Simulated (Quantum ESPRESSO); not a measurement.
# Monolayer CdCl2: surface electronic structure, part 4 of 8

Aim: the bands that angle-resolved photoemission would see on monolayer CdCl2, and the vacuum level. Spin–orbit coupling is left out of the bands unless a step names it.

Quantum ESPRESSO 7.5; DFT, PBEsol, plane waves, ultrasoft GBRV pseudopotentials, scalar-relativistic.

So far, gap on the k-mesh (eV): step 2 (the crystal that the slab is cut from) 2.90.

## 6. Projected DOS and spectra

projwfc.x splits the states by atom and shell, which the spectra need, since each shell has its own cross section.

File projwfc.in:

```
&projwfc
  prefix = 'pes'
  outdir = './tmp'
  filpdos = 'pes'
  ngauss = 0
  degauss = 0.00882
  DeltaE = 0.05
  Emin = -32.61
  Emax = 9.39
/
```

Started as:

```console
$ OMP_NUM_THREADS=1 mpirun -n 4 projwfc.x -in projwfc.in > projwfc.out
```

The program printed:

```text
[banner, memory and clock lines left out]
Program PROJWFC v.7.5 starts

          URL

     ./tmp/pes.save/

     IMPORTANT: XC functional enforced from input :
     Exchange-correlation= PBESOL
                           (   1   4  10   8   0   0   0)
     Any further DFT definition will be discarded
     Please, verify this is what you really want

     Check: negative core charge=   -0.000001

     negative rho (up, down):  4.946E-02 0.000E+00

     Gaussian broadening (read from input): ngauss,degauss=   0    0.008820

     Calling projwave ....
     one sub-group per band group will be used

     linear algebra parallelized on   4 procs

  Problem Sizes
  natomwfc =           17
  nx       =            9
  nbnd     =           21
  nkstot   =           15
  npwx     =         1975
  nkb      =           54

     Atomic states used for projection
     (read from pseudopotential files):

     state #   1: atom   1 (Cl ), wfc  1 (l=0 m= 1)
     state #   2: atom   1 (Cl ), wfc  2 (l=1 m= 1)
     state #   3: atom   1 (Cl ), wfc  2 (l=1 m= 2)
     state #   4: atom   1 (Cl ), wfc  2 (l=1 m= 3)
     state #   5: atom   2 (Cd ), wfc  1 (l=2 m= 1)
     state #   6: atom   2 (Cd ), wfc  1 (l=2 m= 2)
     state #   7: atom   2 (Cd ), wfc  1 (l=2 m= 3)
     state #   8: atom   2 (Cd ), wfc  1 (l=2 m= 4)
     state #   9: atom   2 (Cd ), wfc  1 (l=2 m= 5)
     state #  10: atom   2 (Cd ), wfc  2 (l=0 m= 1)
     state #  11: atom   2 (Cd ), wfc  3 (l=1 m= 1)
     state #  12: atom   2 (Cd ), wfc  3 (l=1 m= 2)
     state #  13: atom   2 (Cd ), wfc  3 (l=1 m= 3)
     state #  14: atom   3 (Cl ), wfc  1 (l=0 m= 1)
     state #  15: atom   3 (Cl ), wfc  2 (l=1 m= 1)
     state #  16: atom   3 (Cl ), wfc  2 (l=1 m= 2)
     state #  17: atom   3 (Cl ), wfc  2 (l=1 m= 3)

 k =   0.0000000000  0.0000000000  0.0000000000
==== e(   1) =   -18.21836 eV ====
     psi = 0.429*[#   1]+0.429*[#  14]+0.137*[#  10]+0.002*[#   2]+0.002*[#  15]

    |psi|^2 = 0.999
==== e(   2) =   -17.99477 eV ====
     psi = 0.412*[#   1]+0.412*[#  14]+0.142*[#  11]+0.030*[#   8]+0.001*[#   2]
          +0.001*[#  15]
    |psi|^2 = 0.999
==== e(   3) =   -11.39410 eV ====
     psi = 0.455*[#   6]+0.455*[#   7]+0.040*[#   4]+0.040*[#  16]+0.003*[#   3]
          +0.003*[#  17]
    |psi|^2 = 0.998
==== e(   4) =   -11.39410 eV ====
     psi = 0.455*[#   6]+0.455*[#   7]+0.040*[#   4]+0.040*[#  16]+0.003*[#   3]
          +0.003*[#  17]
    |psi|^2 = 0.998
==== e(   5) =   -11.18464 eV ====
     psi = 0.898*[#   8]+0.032*[#   2]+0.032*[#  15]+0.013*[#  11]+0.011*[#   1]
          +0.011*[#  14]
    |psi|^2 = 0.998
==== e(   6) =   -11.12920 eV ====
     psi = 0.960*[#   5]+0.016*[#   2]+0.016*[#  15]+0.005*[#  10]
    |psi|^2 = 0.997
==== e(   7) =   -10.88232 eV ====
     psi = 0.999*[#   9]
    |psi|^2 = 0.999
==== e(   8) =    -7.40061 eV ====
     psi = 0.348*[#   2]+0.348*[#  15]+0.205*[#  10]+0.036*[#   5]+0.030*[#   1]
          +0.030*[#  14]
    |psi|^2 = 0.997
==== e(   9) =    -5.82738 eV ====
     psi = 0.277*[#   4]+0.277*[#  16]+0.154*[#   3]+0.154*[#  17]+0.050*[#  12]
          +0.050*[#  13]+0.018*[#   6]+0.018*[#   7]
    |psi|^2 = 0.999
==== e(  10) =    -5.82738 eV ====
     psi = 0.277*[#   4]+0.277*[#  16]+0.154*[#   3]+0.154*[#  17]+0.050*[#  12]
          +0.050*[#  13]+0.018*[#   6]+0.018*[#   7]
    |psi|^2 = 0.999
==== e(  11) =    -5.32680 eV ====
     psi = 0.465*[#   2]+0.465*[#  15]+0.067*[#   8]
    |psi|^2 = 0.998
==== e(  12) =    -4.86631 eV ====
     psi = 0.326*[#   3]+0.326*[#  17]+0.148*[#   4]+0.148*[#  16]+0.025*[#   6]
          +0.025*[#   7]
    |psi|^2 = 0.999
==== e(  13) =    -4.86631 eV ====
     psi = 0.326*[#   3]+0.326*[#  17]+0.148*[#   4]+0.148*[#  16]+0.025*[#   6]
          +0.025*[#   7]
    |psi|^2 = 0.999
==== e(  14) =    -1.18919 eV ====
     psi = 0.631*[#  10]+0.124*[#   2]+0.124*[#  15]+0.039*[#   1]+0.039*[#  14]

    |psi|^2 = 0.958
==== e(  15) =     1.12208 eV ====
     psi = 0.785*[#  11]+0.071*[#   1]+0.071*[#  14]+0.003*[#   8]
    |psi|^2 = 0.930
==== e(  16) =     2.53414 eV ====
     psi = 0.005*[#  10]+0.001*[#   2]+0.001*[#  15]
    |psi|^2 = 0.008
[...]
psi = 0.006*[#  10]+0.002*[#   2]+0.002*[#  15]
[...]
psi = 0.008*[#  11]
[...]
psi = 0.377*[#  12]+0.377*[#  13]+0.032*[#   4]+0.032*[#  16]+0.015*[#   3]
          +0.015*[#  17]
[...]
k =   0.0000000000  0.1250000000  0.0000000000
[...]
psi = 0.426*[#   1]+0.426*[#  14]+0.118*[#  10]+0.011*[#  12]+0.011*[#  13]
          +0.002*[#   2]+0.002*[#  15]+0.001*[#   6]+0.001*[#   7]
[...]
psi = 0.414*[#   1]+0.414*[#  14]+0.132*[#  11]+0.028*[#   8]+0.003*[#  12]
          +0.003*[#  13]+0.001*[#   6]+0.001*[#   7]+0.001*[#   2]+0.001*[#  15]

[...]
psi = 0.456*[#   6]+0.456*[#   7]+0.040*[#   4]+0.040*[#  16]+0.002*[#   3]
          +0.002*[#  17]
[...]
psi = 0.376*[#   6]+0.376*[#   7]+0.125*[#   8]+0.036*[#   4]+0.036*[#  16]
          +0.035*[#   5]+0.003*[#   2]+0.003*[#   3]+0.003*[#  15]+0.003*[#  17]
          +0.002*[#  10]
[...]
+0.029*[#  15]+0.011*[#  11]+0.011*[#   1]+0.011*[#  14]+0.002*[#   4]
          +0.002*[#  16]+0.001*[#  10]
[...]
+0.006*[#   7]+0.004*[#  10]
[...]
psi = 0.996*[#   9]+0.001*[#   3]+0.001*[#  17]
[...]
+0.028*[#   4]+0.028*[#  16]+0.026*[#   5]+0.003*[#   6]+0.003*[#   7]

[...]
+0.054*[#  13]+0.041*[#   2]+0.041*[#  15]+0.017*[#  11]+0.017*[#   6]
          +0.017*[#   7]+0.005*[#   5]+0.003*[#  10]+0.001*[#   8]+0.001*[#   1]
          +0.001*[#  14]
[...]
+0.048*[#  13]+0.020*[#   6]+0.020*[#   7]
[...]
+0.003*[#   3]+0.003*[#  17]+0.003*[#  11]
[...]
+0.043*[#  15]+0.022*[#   6]+0.022*[#   7]+0.002*[#  10]+0.001*[#   5]
          +0.001*[#   8]+0.001*[#  11]
[...]
+0.023*[#   7]+0.001*[#   9]
[...]
+0.017*[#  12]+0.017*[#  13]+0.012*[#   4]+0.012*[#  16]+0.003*[#  11]
          +0.003*[#   3]+0.003*[#  17]
[...]
+0.003*[#   8]+0.001*[#  10]
[...]
+0.001*[#   3]+0.001*[#  17]+0.001*[#  11]
[...]
+0.004*[#   3]+0.004*[#  17]+0.001*[#   2]+0.001*[#  15]
[...]
+0.007*[#  17]+0.005*[#  10]+0.003*[#   1]+0.003*[#  14]+0.001*[#   2]
          +0.001*[#  15]
[...]
psi = 0.003*[#  12]+0.003*[#  13]+0.001*[#   2]+0.001*[#  15]
[...]
psi = 0.010*[#  11]+0.004*[#  10]
[...]
k =   0.1250000000  0.1250000000  0.0000000000
[...]
+0.002*[#   6]+0.002*[#   7]+0.002*[#   2]+0.002*[#  15]
[...]
+0.002*[#   3]+0.002*[#  17]+0.001*[#   2]+0.001*[#  15]
[...]
+0.004*[#  10]+0.003*[#   9]+0.001*[#  12]+0.001*[#  13]
[...]
psi = 0.990*[#   9]+0.002*[#   5]+0.002*[#   3]+0.002*[#  17]
[...]
+0.002*[#  12]+0.002*[#  13]
[...]
+0.021*[#   7]+0.002*[#   8]
[...]
+0.010*[#   5]+0.006*[#  10]+0.002*[#   9]
[...]
k =   0.1250000000  0.2500000000  0.0000000000
[...]
+0.002*[#  17]+0.002*[#   1]+0.002*[#  14]
[...]
+0.003*[#   5]+0.002*[#  12]+0.002*[#  13]
[...]
+0.001*[#   3]+0.001*[#  15]+0.001*[#  17]
[...]
k =   0.1250000000  0.3750000000  0.0000000000
[...]
k =   0.1250000000 -0.5000000000  0.0000000000
[...]
psi = 0.490*[#   3]+0.490*[#  17]+0.015*[#   9]
[...]
psi = 0.007*[#  12]+0.007*[#  13]
[...]
psi = 0.015*[#  12]+0.015*[#  13]+0.003*[#  11]
[...]
k =   0.2500000000  0.2500000000  0.0000000000
[...]
k =   0.2500000000  0.3750000000  0.0000000000
[...]
+0.020*[#   1]+0.020*[#  14]+0.002*[#   2]+0.002*[#  15]
[...]
psi = 0.007*[#  11]+0.006*[#  12]+0.006*[#  13]+0.003*[#  10]
[...]
k =   0.2500000000 -0.5000000000  0.0000000000
[...]
+0.004*[#  13]+0.003*[#   6]+0.003*[#   7]+0.002*[#   8]
[...]
+0.002*[#  14]+0.002*[#   2]+0.002*[#  15]+0.001*[#   5]
[...]
psi = 0.002*[#  12]+0.002*[#  13]+0.001*[#   3]+0.001*[#  17]
[...]
k =   0.3750000000  0.3750000000  0.0000000000
[...]
+0.015*[#   7]+0.013*[#  10]
[...]
+0.017*[#   1]+0.017*[#  14]+0.001*[#  12]+0.001*[#  13]
[...]
+0.001*[#  12]+0.001*[#  13]
[...]
+0.008*[#   3]+0.008*[#  17]
[...]
+0.004*[#   1]+0.004*[#  14]+0.002*[#   6]+0.002*[#   7]
[...]
+0.006*[#   7]+0.004*[#  12]+0.004*[#  13]+0.003*[#   8]
[...]
+0.002*[#  17]+0.001*[#   5]
[...]
+0.001*[#   2]+0.001*[#  15]
[...]
+0.002*[#   1]+0.002*[#  14]
[...]
psi = 0.002*[#  10]
[...]
psi = 0.009*[#  10]
[...]
k =   0.3750000000 -0.5000000000  0.0000000000
[...]
+0.015*[#   7]+0.011*[#  11]+0.007*[#  10]+0.002*[#   8]
[...]
+0.002*[#  14]
[...]
+0.013*[#  15]+0.007*[#   9]+0.003*[#  12]+0.003*[#  13]
[...]
+0.012*[#  14]+0.009*[#   2]+0.009*[#  15]+0.002*[#  12]+0.002*[#  13]

[...]
+0.021*[#  15]+0.005*[#  11]+0.004*[#   1]+0.004*[#  14]+0.003*[#   6]
[...]
+0.009*[#  13]+0.007*[#   6]+0.007*[#   7]+0.005*[#   2]+0.005*[#  15]
          +0.004*[#  10]
[...]
+0.063*[#  13]+0.009*[#   9]+0.007*[#   1]+0.007*[#  14]+0.005*[#   6]
          +0.005*[#   7]
[...]
+0.030*[#  16]+0.013*[#   8]+0.010*[#   6]+0.010*[#   7]+0.005*[#   5]
[...]
+0.005*[#   6]+0.005*[#   7]
[...]
+0.003*[#   7]+0.002*[#  12]+0.002*[#  13]
[...]
+0.017*[#   2]+0.017*[#  15]+0.007*[#   1]+0.007*[#  14]+0.001*[#   5]

[...]
+0.034*[#  14]+0.009*[#   3]+0.009*[#  17]+0.003*[#   6]+0.003*[#   7]

[...]
+0.022*[#   1]+0.022*[#  14]+0.017*[#   4]+0.017*[#  16]+0.010*[#  11]
          +0.003*[#   6]+0.003*[#   7]
[...]
+0.001*[#  15]
[...]
+0.001*[#   2]+0.001*[#  14]+0.001*[#  15]
[...]
psi = 0.002*[#  12]+0.002*[#  13]
[...]
psi = 0.052*[#  11]+0.017*[#  10]+0.007*[#   4]+0.007*[#  16]
[...]
k =  -0.5000000000 -0.5000000000  0.0000000000
[...]
+0.018*[#   7]
[...]
+0.018*[#   7]
[...]
psi = 0.954*[#   9]+0.022*[#   3]+0.022*[#  17]
[...]
psi = 0.947*[#   8]+0.023*[#   4]+0.023*[#  16]+0.004*[#  11]
[...]
psi = 0.939*[#   5]+0.025*[#   4]+0.025*[#  16]+0.010*[#  10]
[...]
psi = 0.466*[#   6]+0.466*[#   7]+0.016*[#   1]+0.016*[#  14]+0.014*[#   2]
          +0.014*[#  15]+0.003*[#  12]+0.003*[#  13]
[...]
psi = 0.466*[#   6]+0.466*[#   7]+0.016*[#   1]+0.016*[#  14]+0.014*[#   2]
          +0.014*[#  15]+0.003*[#  12]+0.003*[#  13]
[...]
psi = 0.323*[#   4]+0.323*[#  16]+0.289*[#  10]+0.059*[#   5]
[...]
psi = 0.383*[#   4]+0.383*[#  16]+0.181*[#  11]+0.049*[#   8]
[...]
psi = 0.422*[#   2]+0.422*[#  15]+0.059*[#  12]+0.059*[#  13]+0.011*[#   6]
          +0.011*[#   7]+0.007*[#   1]+0.007*[#  14]
[...]
psi = 0.422*[#   2]+0.422*[#  15]+0.059*[#  12]+0.059*[#  13]+0.011*[#   6]
          +0.011*[#   7]+0.007*[#   1]+0.007*[#  14]
[...]
psi = 0.475*[#   3]+0.475*[#  17]+0.045*[#   9]
[...]
psi = 0.499*[#   3]+0.499*[#  17]
[...]
==== e(  14) =     1.12467 eV ====
     psi = 0.627*[#  10]+0.146*[#   4]+0.146*[#  16]+0.002*[#   5]
    |psi|^2 = 0.920
==== e(  15) =     1.82411 eV ====
     psi = 0.336*[#  12]+0.336*[#  13]+0.054*[#   2]+0.054*[#  15]+0.033*[#   1]
          +0.033*[#  14]+0.004*[#   6]+0.004*[#   7]
    |psi|^2 = 0.852
==== e(  16) =     1.82411 eV ====
     psi = 0.336*[#  12]+0.336*[#  13]+0.054*[#   2]+0.054*[#  15]+0.033*[#   1]
          +0.033*[#  14]+0.004*[#   6]+0.004*[#   7]
    |psi|^2 = 0.852
==== e(  17) =     4.61067 eV ====
     psi = 0.002*[#   3]+0.002*[#  17]
    |psi|^2 = 0.006
==== e(  18) =     6.33757 eV ====
     psi = 0.003*[#  11]
    |psi|^2 = 0.004
==== e(  19) =     6.38276 eV ====
     psi = 0.019*[#  12]+0.019*[#  13]+0.005*[#   2]+0.005*[#  15]+0.002*[#   1]
          +0.002*[#  14]
    |psi|^2 = 0.053
==== e(  20) =     6.38278 eV ====
     psi = 0.019*[#  12]+0.019*[#  13]+0.005*[#   2]+0.005*[#  15]+0.002*[#   1]
          +0.002*[#  14]
    |psi|^2 = 0.053
==== e(  21) =     6.67963 eV ====
     psi = 0.046*[#  10]+0.004*[#   4]+0.004*[#  16]
    |psi|^2 = 0.053

Lowdin Charges:

     Atom #   1: total charge =   7.1295, s =  1.7999,
     Atom #   1: total charge =   7.1295, p =  5.3297, pz=  1.7643, px=  1.9196, py=  1.6458,
     Atom #   1: total charge =   7.1295, d =  0.0000, dz2=  0.0000, dxz=  0.0000, dyz=  0.0000, dx2-y2=  0.0000, dxy=  0.0000,
     Atom #   2: total charge =  11.6816, s =  0.6357,
     Atom #   2: total charge =  11.6816, p =  1.0811, pz=  0.3658, px=  0.3576, py=  0.3576,
     Atom #   2: total charge =  11.6816, d =  9.9648, dz2=  1.9954, dxz=  1.9903, dyz=  1.9903, dx2-y2=  1.9916, dxy=  1.9970,
     Atom #   3: total charge =   7.1295, s =  1.7999,
     Atom #   3: total charge =   7.1295, p =  5.3297, pz=  1.7643, px=  1.6458, py=  1.9196,
     Atom #   3: total charge =   7.1295, d =  0.0000, dz2=  0.0000, dxz=  0.0000, dyz=  0.0000, dx2-y2=  0.0000, dxy=  0.0000,
     Spilling Parameter:   0.0023
```

Elapsed: 1.1 s, on 4 MPI ranks of Arm Neoverse V1, shared host; 4.1 s of CPU time.

This step gave:

- zero of energy: valence-band maximum
- gap from the DOS mesh: 3.677 eV
- share of occupied states in no projected shell: 0.0023 of the occupied states in the window

The DOS has structure finer than the step of the table below, so its rows give means over 1 eV, whole bins alone (the curve runs from -13.7 to 9.51 eV). Peaks (eV: height): total -13.1: 13.8, -6.1: 18.6, -0.7: 9.07, 9.1: 5.61; Cl 3p -3.2: 2.42, -1.8: 3.12, -0.7: 8.39, -0.2: 4.81; Cd 4d -6.1: 17.8; Cl 3s -13.1: 11.8; Cd 5p -13.1: 1.38, 7.2: 2.57, 7.6: 2.32, 8.1: 1.08.

The DOS by E, zero at the valence-band maximum; means over each step; values in states/eV/cell:

```csv
E (eV),total,Cl 3p,Cd 4d,Cl 3s,Cd 5p,Cd 5s
-13,3.98,0.0104,0.102,3.40,0.360,0.112
-12,0,0,0,0,0,0
-11,0,0,0,0,0,0
-10,0,0,0,0,0,0
-9,0,0,0,0,0,0
-8,0,0,0,0,0,0
-7,1.17,0.0914,1.07,0.00191,0.00106,0.00225
-6,8.84,0.358,8.33,0.0814,0.0277,0.0159
-5,0,0,0,0,0,0
-4,0.0521,0.0344,7.2e-4,6.6e-4,0.00321,0.0128
-3,1.90,1.27,0.0505,0.0606,0.0507,0.461
-2,1.87,1.46,0.0524,0.0236,0.318,0.0148
-1,5.73,5.10,0.266,0.0195,0.313,0.0141
0,2.45,2.34,0.0930,0.00156,0.00617,0.00130
1,0,0,0,0,0,0
2,0,0,0,0,0,0
3,0.00125,3.1e-4,0,9.7e-5,0,7.9e-4
4,0.395,0.104,1.4e-4,0.0303,0.0219,0.226
5,1.11,0.295,3.3e-4,0.0659,0.0886,0.627
6,0.655,0.149,0.00121,0.0334,0.150,0.285
7,2.16,0.255,0.00845,0.135,1.33,0.0420
8,2.88,0.202,0.00606,0.0317,1.05,0.0699
9,3.83,0.0800,0.00207,0.0309,0.604,0.0240
```

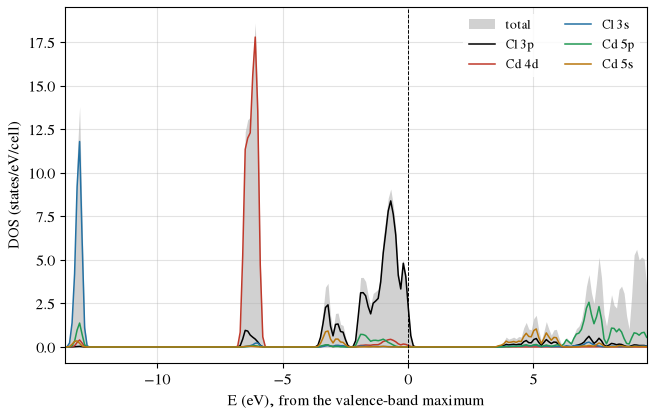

DOS against E.

This run's widths, added to any smearing of the DOS itself: Gaussian 0.2 eV, Lorentzian 0.2 eV plus 0.08 an eV of depth. The intensity by binding energy, zero at the valence-band maximum; values in % of the maximum within 13 eV:

```csv
binding energy (eV),21.2 eV,100 eV,1486.7 eV,5950 eV
-1,2.32,2.44,0.738,0.779
0,41.0,40.9,7.48,6.43
1,74.7,74.8,14.6,13.7
2,25.5,25.9,5.67,6.51
3,18.1,19.7,5.87,10.6
4,3.79,4.69,3.90,4.66
5,3.63,5.95,10.7,11.0
6,23.8,41.9,88.1,88.3
7,7.59,13.0,25.7,25.9
8,1.60,3.01,5.26,5.70
9,0.709,1.75,2.42,3.10
10,0.414,1.72,1.73,2.90
11,0.277,2.67,1.96,4.41
12,-,7.07,4.27,11.6
13,-,26.1,14.8,42.8
```

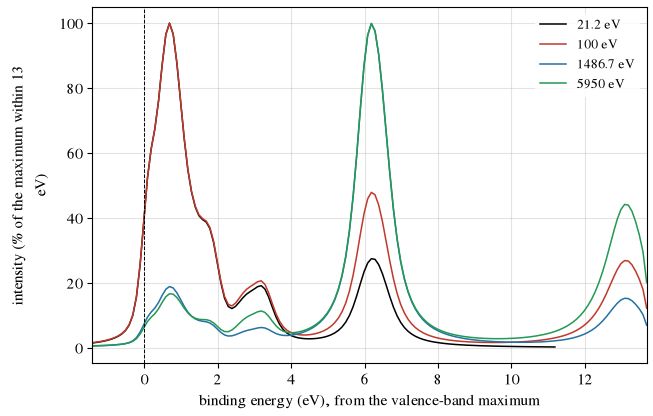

Intensity against binding energy.

Maxima picked by a test of local sharpness, so broad peaks and shoulders can be missing; peaks within 0.45 eV of a curve's cut are left out. Valence peaks, by row:

```csv
photon energy (eV),binding energy (eV),height (% of the maximum within 13 eV),main shell,its share (%)
21.2,6.212,27.59,Cd 4d,80.46
21.2,3.162,19.18,Cl 3p,96.95
21.2,0.6617,100,Cl 3p,98.72
100,13.11,26.97,Cl 3s,97.37
100,6.212,48.02,Cd 4d,86.44
100,3.162,20.71,Cl 3p,88.74
100,0.7117,100,Cl 3p,97.49
1487,13.11,15.31,Cl 3s,91.21
1487,6.212,100,Cd 4d,98.58
1487,3.212,6.268,Cl 3p,40.21
1487,0.7117,18.92,Cl 3p,71.17
5950,13.11,44.34,Cl 3s,94.72
5950,6.212,100,Cd 4d,97.23
5950,3.162,11.35,Cd 5s,49.79
5950,0.7117,16.75,Cl 3p,62.2
```

The intensity has structure finer than the step of the table below, so its rows give means over 1 eV, whole bins alone (the curve runs from -13.7 to 1.41 eV). Peaks (eV: height): Cl K-beta -0.7: 100.0; Cl K-beta, E along x -0.7: 97.6; Cl K-beta, E along y -0.7: 97.6; Cl K-beta, E along z -0.8: 105; Cl L2,3 -13.1: 99.7.

Shapes are the site's partial DOS without matrix elements, which overweights lines from ligand s bands. Intensity against emission energy less the core level's binding energy, zero at the valence-band maximum; means over each step; values in % of the unpolarised maximum:

```csv
emission energy less the core level's binding energy (eV),Cl K-beta,"Cl K-beta, E along x","Cl K-beta, E along y","Cl K-beta, E along z","Cl L2,3"
-13,0.333,0.275,0.275,0.449,85.2
-12,0.354,0.328,0.328,0.405,28.3
-11,0.417,0.411,0.411,0.431,8.34
-10,0.547,0.549,0.549,0.541,3.85
-9,0.793,0.810,0.810,0.758,2.25
-8,1.42,1.49,1.49,1.27,1.57
-7,3.89,4.23,4.23,3.21,1.88
-6,5.60,5.59,5.59,5.60,3.70
-5,4.08,4.01,4.01,4.21,1.17
-4,9.43,9.70,9.70,8.87,0.987
-3,22.7,21.2,21.2,25.7,2.98
-2,40.3,38.1,38.1,44.7,2.04
-1,85.8,83.3,83.3,90.8,1.45
0,57.2,62.4,62.4,46.9,0.431
```

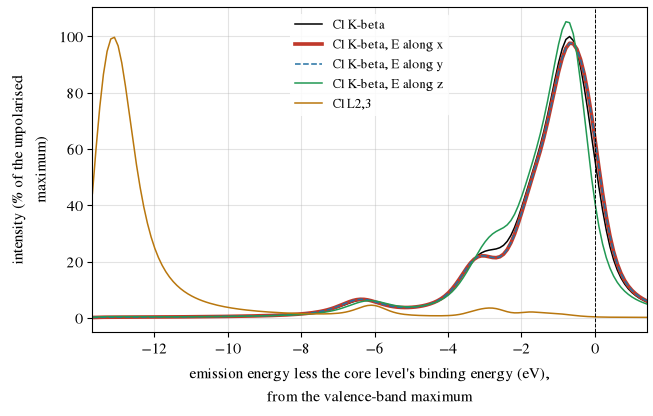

Intensity against emission energy less the core level's binding energy.

(Continued in part 5 of 8.)

[Logs are printed without paths, hosts, clocks, repeated set-up lines and the standing remarks that a program may print on its own settings, such as how far it seeks lower states.]

[Hosts, paths, dates, database ids (printed as entryN), source tags and the programs' standing remarks are cut or masked in the printed files.]

[Maps of the electrostatic potential energy from the unnamed code leave out the sawtooth potential of an applied field or a dipole correction, so their vacuum need not be flat; work functions include it.]
